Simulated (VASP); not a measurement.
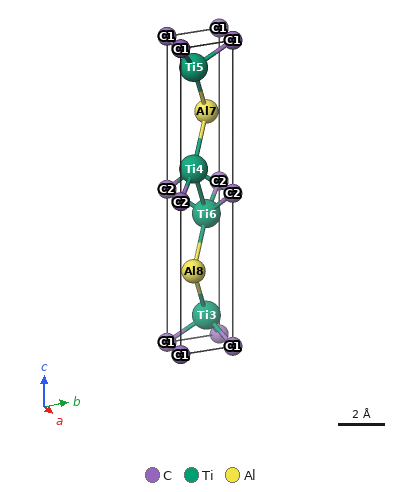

Fig. 1: The structure (ball-and-stick view of the cell of the calculation, seen slightly off an axis; atoms are numbered from 1 in the order of the input).

# Core levels calculation of Ti₂AlC (part 1 of 2)

System: Ti₂AlC (8 atoms in the cell).
Method: Kohn-Sham DFT of a periodic cell, PBEsol, VASP PAW PBE potentials, recommended, no spin polarisation (VASP 6.6.1).

The structure derives from a Materials Project entry.

INCAR:
```
SYSTEM = Ti2AlC
  PREC = Accurate
  ENCUT = 300
  EDIFF = 1E-6
  ISMEAR = 1
  SIGMA = 0.1
  LREAL = .False.
  LASPH = .True.
  NELM = 80
  ALGO = Normal
  ISIF = 2
  LWAVE = .False.
  LCHARG = .False.
  GGA = PS
  ICORELEVEL = 2
  CLNT = 1
  CLN = 1
  CLL = 0
  CLZ = 1
  NELECT = 63.0
  KPAR = 4
```

KPOINTS:
```
regular mesh
0
Gamma
  11 11 3
  0 0 0
```

POSCAR:
```
Ti2AlC
1.0
    3.0574483750      0.0000000000      0.0000000000
   -1.5287241880      2.6478279640      0.0000000000
    0.0000000000      0.0000000000     13.6859801900
C C Ti Al
1 1 4 2
Direct
    0.0000000000      0.0000000000      0.0000000000
    0.0000000000      0.0000000000      0.5000000000
    0.3333333300      0.6666666700      0.0840131100
    0.6666666700      0.3333333300      0.5840131100
    0.6666666700      0.3333333300      0.9159868900
    0.3333333300      0.6666666700      0.4159868900
    0.3333333300      0.6666666700      0.7500000000
    0.6666666700      0.3333333300      0.2500000000
```

Machine: 4 threads of AMD EPYC (Zen 4), 64 GiB of memory available, shared host.

Command:
```bash
cat potpaw_PBE.64/C/POTCAR potpaw_PBE.64/C/POTCAR potpaw_PBE.64/Ti_sv/POTCAR potpaw_PBE.64/Al/POTCAR > POTCAR
mpirun -np 4 vasp_std > vasp.out
```

OSZICAR:
```
N       E                     dE             d eps       ncg     rms          rms(c)
DAV:   1     0.581860636561E+03    0.58186E+03   -0.22889E+04  3140   0.137E+03
DAV:   2    -0.461189847054E+02   -0.62798E+03   -0.61384E+03  3313   0.480E+02
DAV:   3    -0.145674122329E+03   -0.99555E+02   -0.97284E+02  4862   0.171E+02
DAV:   4    -0.153836897742E+03   -0.81628E+01   -0.81000E+01  4456   0.458E+01
DAV:   5    -0.154405487156E+03   -0.56859E+00   -0.56742E+00  4755   0.107E+01    0.476E+01
DAV:   6    -0.122790549686E+03    0.31615E+02   -0.17179E+02  4187   0.879E+01    0.903E+00
DAV:   7    -0.124402180044E+03   -0.16116E+01   -0.25401E+01  4184   0.251E+01    0.826E+00
DAV:   8    -0.123726231397E+03    0.67595E+00   -0.66568E+00  4380   0.106E+01    0.607E+00
DAV:   9    -0.123640317273E+03    0.85914E-01   -0.10594E+00  4492   0.486E+00    0.246E+00
DAV:  10    -0.123636326481E+03    0.39908E-02   -0.27416E-01  4249   0.286E+00    0.690E-01
DAV:  11    -0.123630720083E+03    0.56064E-02   -0.59520E-02  4041   0.160E+00    0.363E-01
DAV:  12    -0.123631276175E+03   -0.55609E-03   -0.40176E-03  4182   0.419E-01    0.917E-02
DAV:  13    -0.123631270874E+03    0.53006E-05   -0.17932E-03  4544   0.218E-01    0.587E-02
DAV:  14    -0.123631218236E+03    0.52638E-04   -0.52365E-04  4496   0.125E-01    0.232E-02
DAV:  15    -0.123631208744E+03    0.94921E-05   -0.57272E-05  4128   0.382E-02    0.535E-03
DAV:  16    -0.123631206942E+03    0.18021E-05   -0.41567E-06  3240   0.111E-02    0.223E-03
DAV:  17    -0.123631207308E+03   -0.36610E-06   -0.82308E-07  2172   0.725E-03
   1 F= -.12363121E+03 E0= -.12363013E+03  d E =-.321833E-02
```

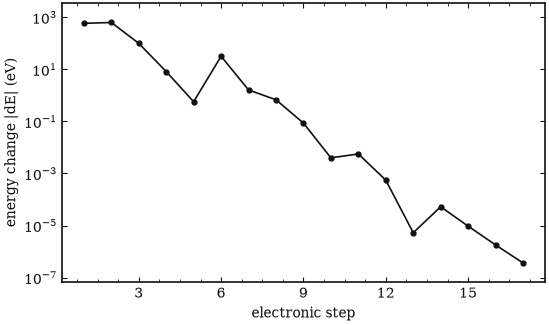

Fig. 2: Convergence of the self-consistent field: energy change |dE| against the electronic step. It takes 17 electronic steps. The density is held fixed in the first few steps, and dE rises again when its update begins.

Parts of OUTCAR:
```
SYSTEM = Ti2AlC
   PREC = Accurate
   ENCUT = 300
   EDIFF = 1E-6
   ISMEAR = 1
   LREAL = .False.
   LASPH = .True.
   NELM = 80
   ISIF = 2
   GGA = PS
   NELECT = 63.0

 ion  position               nearest neighbor table
   1  0.000  0.000  0.000-   3 2.11   5 2.11   5 2.11   3 2.11   5 2.11   3 2.11
   2  0.000  0.000  0.500-   4 2.11   6 2.11   4 2.11   6 2.11   4 2.11   6 2.11
   3  0.333  0.667  0.084-   1 2.11   1 2.11   1 2.11   8 2.88   8 2.88   8 2.88   5 2.90   5 2.90
                             5 2.90
   4  0.667  0.333  0.584-   2 2.11   2 2.11   2 2.11   7 2.88   7 2.88   7 2.88   6 2.90   6 2.90
                             6 2.90
   5  0.667  0.333  0.916-   1 2.11   1 2.11   1 2.11   7 2.88   7 2.88   7 2.88   3 2.90   3 2.90
                             3 2.90
   6  0.333  0.667  0.416-   2 2.11   2 2.11   2 2.11   8 2.88   8 2.88   8 2.88   4 2.90   4 2.90
                             4 2.90
   7  0.333  0.667  0.750-   4 2.88   5 2.88   4 2.88   5 2.88   4 2.88   5 2.88
   8  0.667  0.333  0.250-   3 2.88   6 2.88   3 2.88   6 2.88   3 2.88   6 2.88

  LATTYP: Found a hexagonal cell.
 ALAT       =     3.0574483750
 C/A-ratio  =     4.4762751522

  Lattice vectors:

 A1 = (   3.0574483750,   0.0000000000,   0.0000000000)
 A2 = (  -1.5287241880,   2.6478279640,   0.0000000000)
 A3 = (   0.0000000000,   0.0000000000,  13.6859801900)

Analysis of symmetry for initial positions (statically):
=====================================================================
 Subroutine PRICEL returns:
 Original cell was already a primitive cell.

 Routine SETGRP: Setting up the symmetry group for a
 hexagonal supercell.

 Subroutine GETGRP returns: Found 12 space group operations
 (whereof 12 operations were pure point group operations)
 out of a pool of 24 trial point group operations.

The static configuration has the point symmetry D_3d.

Analysis of symmetry for dynamics (positions and initial velocities):
=====================================================================
 Subroutine PRICEL returns:
 Original cell was already a primitive cell.

 Routine SETGRP: Setting up the symmetry group for a
 hexagonal supercell.

 Subroutine GETGRP returns: Found 12 space group operations
 (whereof 12 operations were pure point group operations)
 out of a pool of 24 trial point group operations.

The dynamic configuration has the point symmetry D_3d.

 Subroutine INISYM returns: Found 12 space group operations
 (whereof 12 operations are pure point group operations),
 and found     1 'primitive' translations

----------------------------------------------------------------------------------------

                                     Primitive cell

  volume of cell :     110.7962

  direct lattice vectors                    reciprocal lattice vectors
     3.057448375  0.000000000  0.000000000     0.327070118  0.188834021  0.000000000
    -1.528724188  2.647827964  0.000000000     0.000000000  0.377668041  0.000000000
     0.000000000  0.000000000 13.685980190     0.000000000  0.000000000  0.073067474

  length of vectors
     3.057448375  3.057448376 13.685980190     0.377668041  0.377668041  0.073067474

  position of ions in fractional coordinates (direct lattice)
     0.000000000  0.000000000  0.000000000
     0.000000000  0.000000000  0.500000000
     0.333333330  0.666666670  0.084013110
     0.666666670  0.333333330  0.584013110
     0.666666670  0.333333330  0.915986890
     0.333333330  0.666666670  0.415986890
     0.333333330  0.666666670  0.750000000
     0.666666670  0.333333330  0.250000000

  ion indices of the primitive-cell ions
   primitive index   ion index
                 1           1
                 2           2
                 3           3
                 4           4
                 5           5
                 6           6
                 7           7
                 8           8

----------------------------------------------------------------------------------------

 KPOINTS: regular mesh

Automatic generation of k-mesh.
 Grid dimensions read from file:
 generate k-points for:   11   11    3

 Generating k-lattice:

  Cartesian coordinates                     Fractional coordinates (reciprocal lattice)
     0.029733647  0.017166729  0.000000000     0.090909091  0.000000000  0.000000000
     0.000000000  0.034333458  0.000000000     0.000000000  0.090909091  0.000000000
     0.000000000  0.000000000  0.024355825     0.000000000  0.000000000  0.333333333

  Length of vectors
     0.034333458  0.034333458  0.024355825

  Shift w.r.t. Gamma in fractional coordinates (k-lattice)
     0.000000000  0.000000000  0.000000000

 Subroutine IBZKPT returns following result:
 ===========================================

 Found     42 irreducible k-points:

 Following reciprocal coordinates:
            Coordinates               Weight
  0.000000  0.000000  0.000000      1.000000
  0.090909  0.000000  0.000000      6.000000
  0.181818 -0.000000  0.000000      6.000000
  0.272727  0.000000  0.000000      6.000000
  0.363636  0.000000  0.000000      6.000000
  0.454545  0.000000  0.000000      6.000000
  0.090909  0.090909  0.000000      6.000000
  0.181818  0.090909  0.000000     12.000000
  0.272727  0.090909  0.000000     12.000000
  0.363636  0.090909  0.000000     12.000000
  0.454545  0.090909  0.000000      6.000000
  0.181818  0.181818  0.000000      6.000000
  0.272727  0.181818  0.000000     12.000000
  0.363636  0.181818  0.000000     12.000000
  0.272727  0.272727  0.000000      6.000000
  0.363636  0.272727  0.000000      6.000000
  0.000000  0.000000  0.333333      2.000000
  0.090909  0.000000  0.333333      6.000000
  0.000000  0.090909  0.333333      6.000000
  0.181818 -0.000000  0.333333      6.000000
  0.000000  0.181818  0.333333      6.000000
  0.272727  0.000000  0.333333      6.000000
  0.000000  0.272727  0.333333      6.000000
  0.363636  0.000000  0.333333      6.000000
 [... further k-points ...]
   k-points           NKPTS =     42   k-points in BZ     NKDIM =     42   number of bands    NBANDS=     37
   number of dos      NEDOS =    301   number of ions     NIONS =      8
   total plane-waves  NPLWV =  25920
   dimension x,y,z NGX =    18 NGY =   18 NGZ =   80
   dimension x,y,z NGXF=    36 NGYF=   36 NGZF=  160
   ions per type =               1   1   4   2
   NGX,Y,Z   is equivalent  to a cutoff of   9.79,  9.79,  9.72 a.u.
   NGXF,Y,Z  is equivalent  to a cutoff of  19.57, 19.57, 19.44 a.u.
 SYSTEM =  Ti2AlC
   PREC   = accura    normal or accurate (medium, high low for compatibility)
   ISTART =      0    job   : 0-new  1-cont  2-samecut
   ICHARG =      2    charge: 1-file 2-atom 10-const
   ISPIN  =      1    spin polarized calculation?
   LNONCOLLINEAR =      F non collinear calculations
   LSORBIT =      F    spin-orbit coupling
   LASPH  =      T    aspherical Exc in radial PAW
   ENCUT  =  300.0 eV  22.05 Ry    4.70 a.u.   4.32  4.32 19.33*2*pi/ulx,y,z
   NELM   =     80;   NELMIN=  2; NELMDL= -5     # of ELM steps
   EDIFF  = 0.1E-05   stopping-criterion for ELM
   LREAL  =      F    real-space projection
   EDIFFG = 0.1E-04   stopping-criterion for IOM
   NSW    =      0    number of steps for IOM
   IBRION =     -1    ionic relax: 0-MD 1-quasi-New 2-CG
   NFREE  =      0    steps in history (QN), initial steepest desc. (CG)
   ISIF   =      2    stress and relaxation
   ISYM   =      2    0-nonsym 1-usesym 2-fastsym
   POTIM  = 0.5000    time-step for ionic-motion
   TEBEG  =    0.0;   TEEND  =   0.0 temperature during run
   PSTRESS=    0.0 pullay stress
   NELECT =      63.0000    total number of electrons
   NUPDOWN=      -1.0000    fix difference up-down
   EMIN   =  10.00;   EMAX   =-10.00  energy-range for DOS
   EFERMI =   0.00;   METHOD = LEGACY
   ISMEAR =     1;   SIGMA  =   0.10  broadening in eV -4-tet -1-fermi 0-gaus
   EFERMI_NEDOS =   21; number of points for ismear=-14 and -15
   IALGO  =     38    algorithm
   IMIX   =      4    mixing-type and parameters
     AMIX     =   0.40;   BMIX     =  1.00
     AMIX_MAG =   1.60;   BMIX_MAG =  1.00
  volume/ion in A,a.u.               =      13.85        93.46
  Fermi-wavevector in a.u.,A,eV,Ry     =   1.356272  2.562982 25.027554  1.839473
  Thomas-Fermi vector in A             =   2.483289
   LORBIT       =      0    0 simple, 1 ext, 2 COOP (PROOUT), +10 PAW based schemes
   GGA     = PS    functional components
   LHFCALC =     F    Hartree Fock is set to
   AEXX    =    0.0000 exact exchange contribution
   IVDW    =     0    specifies the selected vdW correction
   LEPSILON=     F    determine dielectric tensor
   LRPA    =     F    only Hartree local field effects (RPA)
 non-spin polarized calculation
 Methfessel and Paxton  Order N= 1 SIGMA  =   0.10
  energy-cutoff  :      300.00
  volume of cell :      110.80
 maximum number of plane-waves:      1353
 NGX is ok and might be reduce to    18
   NGX =  9   NGY =  9   NGZ = 39

 number of electron      63.0000044 magnetization

 Free energy of the ion-electron system (eV)
  ---------------------------------------------------
  ext. energy  EPLUGINS =         0.00000000
  ---------------------------------------------------
  free energy    TOTEN  =      -123.63120731 eV

  energy without entropy =     -123.62798898  energy(sigma->0) =     -123.63013453

 the core state eigenenergies are
   1-  1s   -306.0934
   2-  1s   -257.1111
   3-  1s  -4855.0227  2s   -523.5837  2p   -430.8795
   4-  1s  -4854.4364  2s   -523.0268  2p   -430.3201
   5-  1s  -4855.0227  2s   -523.5837  2p   -430.8795
   6-  1s  -4854.4364  2s   -523.0268  2p   -430.3201
   7-  1s  -1497.0318  2s    -94.3509  2p    -55.8065
   8-  1s  -1497.0318  2s    -94.3509  2p    -55.8065

 E-fermi :   8.2182     XC(G=0): -11.5430     alpha+bet :-16.6221

 val. band max:        8.2129187029   @ k =   0.0000   0.0000   0.3333
 cond. band min:       8.2209134106   @ k =   0.2727   0.0000   0.0000
 fundamental gap:      0.0079947077
 Fermi energy:         8.2181593697
```

Run time: the VASP run behind this (8 atoms in its input) took 20 s of wall time on 4 MPI ranks of AMD EPYC 9R14 (Zen 4). The machine was shared, so the time is rough.
